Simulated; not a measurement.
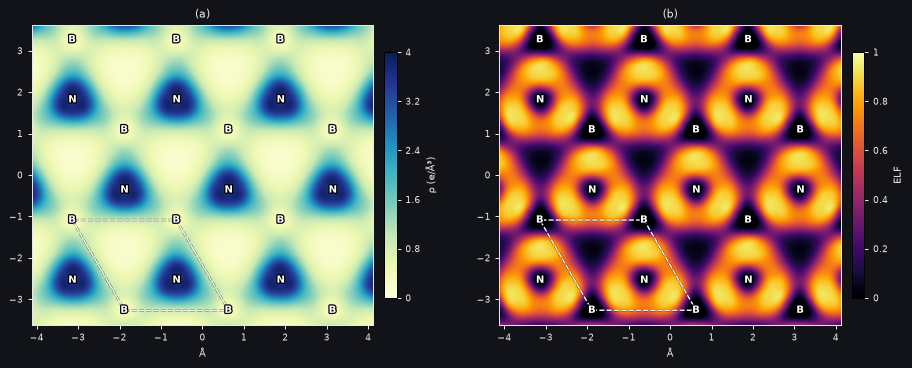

Figure. BN. (a) valence charge density (pseudo); (b) electron localisation function on the (001) plane of the conventional cell.

Space group P6₃/mmc; changed on purpose from its base cell (in-plane strain +0.01, out-of-plane length and atoms relaxed by PAW); computed pressure about −7 GPa in this cell.

The calculation used an electronic-structure code, DFT, LDA, PAW with the program's default frozen-core files, scalar-relativistic; relaxation of cell and atoms.

The density is the valence pseudo-density of a PAW calculation; it isn't the true density close to the nuclei.

**What do the fields say about this system?**

The section cuts through B and N sites. B–N (1.45 Å): the density is about 1.8 e/Å³ at the midpoint; the ELF peaks at about 0.95 between the atoms; a shared but strongly polarised pair. Between the atoms the lowest density in this plane is 0.14 e/Å³.

**Does the calculation make it a metal, or give it a gap?**

It is gapped, with a Kohn–Sham gap of 4.0 eV on the k-point mesh, an upper bound to the gap of this method.

Timing: the LDA relaxation behind this (4 atoms in its input) took 1.6 s of wall time on one thread of Intel Xeon 6975P-C (Granite Rapids), with a peak memory of 0.35 GiB. The host was shared, so the time is rough. The program was a development build.
